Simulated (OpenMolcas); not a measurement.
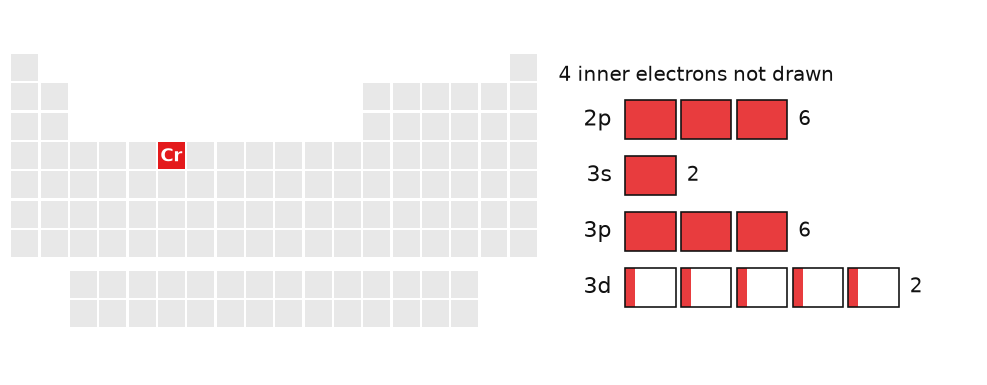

**Figure 1.** Left, the place of chromium in the periodic table; right, the outer shells of the leading configuration of the lowest level: a box for each of the 2l + 1 orbitals, shaded by the share of the shell that is filled, with the electron count at the right.

# Run report: Cr⁴⁺, multiconfigurational calculation

System: Cr⁴⁺, among 6 point charges of −2.2 e at 1.87 Å, octahedron (Oh), whose field is part of the energies.
Method: state-averaged SS-CASPT2, IPEA shift 0.25, imaginary shift 0.1 hartree, closed shells 3s 3p correlated, active space 2 electrons in the shell 3d, basis ANO-RCC-VDZP, DKH2 scalar Hamiltonian, spin-orbit coupling by RASSI with atomic mean-field integrals (OpenMolcas).

**The input**
```
&GATEWAY
Coord
1

Cr 0.0 0.0 0.0
Basis=ANO-RCC-VDZP
Group=XYZ
NoMove
AngMom=0.0 0.0 0.0
AMFI
XField
3 Angstrom 0
1.870000 0.000000 0.000000 -2.200000
0.000000 1.870000 0.000000 -2.200000
0.000000 0.000000 1.870000 -2.200000
&SEWARD
&RASSCF
FileOrb=start.orb
Symmetry=1
Spin=3
nActEl=2 0 0
Inactive=3 6
Ras2=5 0
CIRoot=10 10 1
SDav=10
CIMx=300
Iter=120 100
PrWF=0.3
OrbListing=Nothing
MaxOrb=0
>>> COPY $Project.JobIph JOB001
&RASSCF
FileOrb=start.orb
Symmetry=1
Spin=1
nActEl=2 0 0
Inactive=3 6
Ras2=5 0
CIRoot=15 15 1
SDav=15
CIMx=300
Iter=120 100
PrWF=0.3
OrbListing=Nothing
MaxOrb=0
>>> COPY $Project.JobIph JOB002
&RASSI
NrOfJobIphs=2 10 15
1 2 3 4 5 6 7 8 9 10
1 2 3 4 5 6 7 8 9 10 11 12 13 14 15
IphNames
JOB001
JOB002
EJob
SpinOrbit
DIPRint=1.0
SOCoupling=1000.0
Subsets=2
Property=9
'ANGMOM' 1 'ANGMOM' 2 'ANGMOM' 3 'MLTPL  1' 1 'MLTPL  1' 2 'MLTPL  1' 3
'AMFI' 1 'AMFI' 2 'AMFI' 3
SOProperty=3
'ANGMOM' 1 'ANGMOM' 2 'ANGMOM' 3
>>> COPY JOB001 $Project.JobIph
&CASPT2
Multistate=10 1 2 3 4 5 6 7 8 9 10
NoMult
Frozen=2 3
IPEA=0.25
Imaginary=0.1
MaxIter=60
WThr=0.0 0.3 0.05
PrWF=0.5
NoMix
>>> COPY JOB002 $Project.JobIph
&CASPT2
Multistate=15 1 2 3 4 5 6 7 8 9 10 11 12 13 14 15
NoMult
Frozen=2 3
IPEA=0.25
Imaginary=0.1
MaxIter=60
WThr=0.0 0.3 0.05
PrWF=0.5
NoMix
```

The file start.orb holds starting orbitals from an earlier step. A driver script formed the levels outside the program, from RASSI's spin-orbit matrix and the CASPT2 energies (for multi-state variants, the effective Hamiltonian), averaged over the components of each term or state. The log and the time are those of the CASPT2 step.

Hardware: 1 thread of Arm Neoverse V1, 24 GiB of memory available, shared host.

Launched with:
```bash
OMP_NUM_THREADS=1 MOLCAS_MEM=1689 MOLCAS_PROJECT=a pymolcas a.inp > a.log  # once for each step of the input, in one work folder
```

**Log (extracts)**
```
--- CASPT2 ---
Orbital specifications:
      -----------------------

      Symmetry species                           1   2
                                                ag  au
      Frozen orbitals                            2   3
      Inactive orbitals                          1   3
      Active orbitals                            5   0
      Secondary orbitals                         7  13
      Deleted orbitals                           0   0
      Number of basis functions                 15  19
Type of calculation                        SS-CASPT2
      Fock operator                              state-specific
      IPEA shift                                 0.25
      Real shift                                 0.00
      Imaginary shift                            0.10
      The input orbitals will be transformed to quasi-canonical
Reference energy:       -1060.9563960214
      E2 (Non-variational):      -0.2305235448
      Shift correction:          -0.0000653230
      E2 (Variational):          -0.2305888678
      Total energy:           -1061.1869848892
      Residual norm:              0.0000001676
      Reference weight:           0.96416
      Contributions to the CASPT2 correlation energy
      Active & Virtual Only:         -0.0036600294
      One Inactive Excited:          -0.0782895134
      Two Inactive Excited:          -0.1485740020
Reference energy:       -1060.9563960214
      E2 (Non-variational):      -0.2289707295
      Shift correction:          -0.0000633861
      E2 (Variational):          -0.2290341156
      Total energy:           -1061.1854301370
      Residual norm:              0.0000001205
      Reference weight:           0.96471
      Contributions to the CASPT2 correlation energy
      Active & Virtual Only:         -0.0035440957
      One Inactive Excited:          -0.0773417717
      Two Inactive Excited:          -0.1480848621
::    CASPT2 Root  1     Total energy:  -1061.18698489
::    CASPT2 Root  2     Total energy:  -1061.18543014
::    CASPT2 Root  3     Total energy:  -1061.18542062
::    CASPT2 Root  4     Total energy:  -1061.16681183
::    CASPT2 Root  5     Total energy:  -1061.16678452
::    CASPT2 Root  6     Total energy:  -1061.16505961
::    CASPT2 Root  7     Total energy:  -1061.14114961
::    CASPT2 Root  8     Total energy:  -1061.09694414
::    CASPT2 Root  9     Total energy:  -1061.09695546
::    CASPT2 Root 10     Total energy:  -1061.09692747
--- CASPT2 ---
Orbital specifications:
      -----------------------

      Symmetry species                           1   2
                                                ag  au
      Frozen orbitals                            2   3
      Inactive orbitals                          1   3
      Active orbitals                            5   0
      Secondary orbitals                         7  13
      Deleted orbitals                           0   0
      Number of basis functions                 15  19
Type of calculation                        SS-CASPT2
      Fock operator                              state-specific
      IPEA shift                                 0.25
      Real shift                                 0.00
      Imaginary shift                            0.10
      The input orbitals will be transformed to quasi-canonical
Reference energy:       -1060.8785806927
      E2 (Non-variational):      -0.2431592016
      Shift correction:          -0.0000760460
      E2 (Variational):          -0.2432352477
      Total energy:           -1061.1218159403
      Residual norm:              0.0000002721
      Reference weight:           0.96089
      Contributions to the CASPT2 correlation energy
      Active & Virtual Only:         -0.0084010279
      One Inactive Excited:          -0.0786985275
      Two Inactive Excited:          -0.1560596463
Reference energy:       -1060.8785806926
      E2 (Non-variational):      -0.2429893558
      Shift correction:          -0.0000757050
      E2 (Variational):          -0.2430650608
      Total energy:           -1061.1216457534
      Residual norm:              0.0000002278
      Reference weight:           0.96097
      Contributions to the CASPT2 correlation energy
      Active & Virtual Only:         -0.0083430993
      One Inactive Excited:          -0.0785346770
      Two Inactive Excited:          -0.1561115796
::    CASPT2 Root  1     Total energy:  -1061.12181594
::    CASPT2 Root  2     Total energy:  -1061.12164575
::    CASPT2 Root  3     Total energy:  -1061.12166504
::    CASPT2 Root  4     Total energy:  -1061.11481796
::    CASPT2 Root  5     Total energy:  -1061.11488694
::    CASPT2 Root  6     Total energy:  -1061.07538011
::    CASPT2 Root  7     Total energy:  -1061.07580449
::    CASPT2 Root  8     Total energy:  -1061.07580990
::    CASPT2 Root  9     Total energy:  -1061.06044207
::    CASPT2 Root 10     Total energy:  -1061.06040174
::    CASPT2 Root 11     Total energy:  -1061.06038581
::    CASPT2 Root 12     Total energy:  -1061.06524454
::    CASPT2 Root 13     Total energy:  -1061.05276209
::    CASPT2 Root 14     Total energy:  -1061.05283750
::    CASPT2 Root 15     Total energy:  -1060.92605974
```

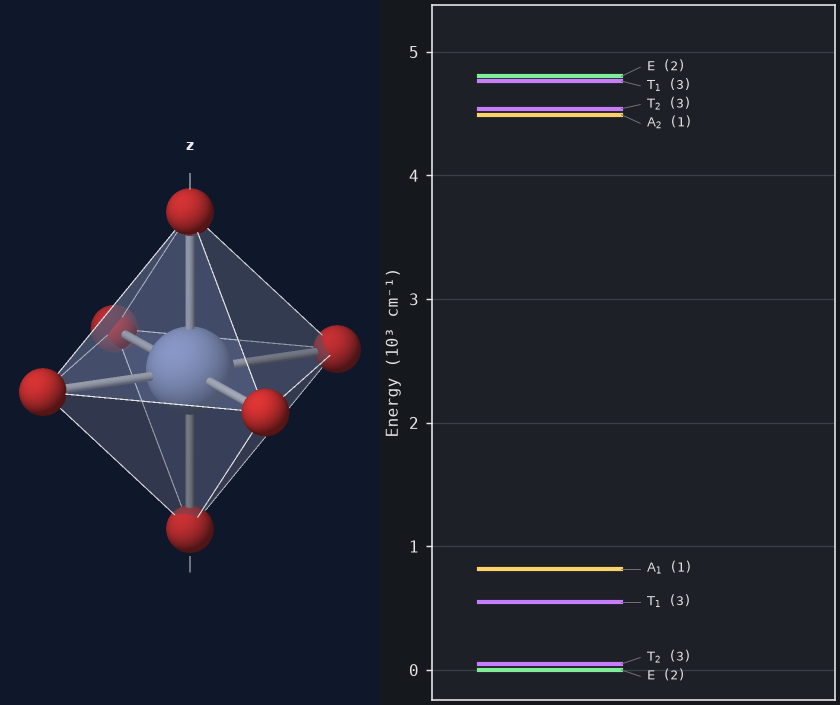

**Figure 2.** Cr⁴⁺ (3d²) among 6 point charges of −2.2 e at 1.87 Å, arranged as: octahedron (Oh), with its levels. Labels give the representation in O, Td, D4 or D3 as the site allows (double group for half-integer spin) where it could be assigned and, in brackets, the degeneracy; spin-free states, where drawn, share the zero of the spin-orbit levels. The ground level is E, doubly degenerate, 100 % from states of spin multiplicity 3. Its principal g values are all close to zero. The next level lies at 48 cm⁻¹ (T₂).

**Results in brief**

- outcome: converged; degenerate states are split by up to 385 cm⁻¹
- energy of the lowest spin-free term: −1061.18595 hartree
- energy of the lowest spin-orbit level: −1061.18744 hartree
- CASPT2 correlation energy: −0.2295 hartree
- largest spread among components of a term: 384.6 cm⁻¹
- lowest reference weight: 0.955
- wall time: 1.7 s
- peak memory: 0.35 GiB

**Remarks**

The components of ³T2, which symmetry makes degenerate, are split by 385 cm⁻¹ in CASPT2, and those of 2 more by over 50 cm⁻¹. This is an artefact; the levels of such states rest on averages and are uncertain by about as much. To bear in mind: point charges lack covalency, field too small at true ligand charges.
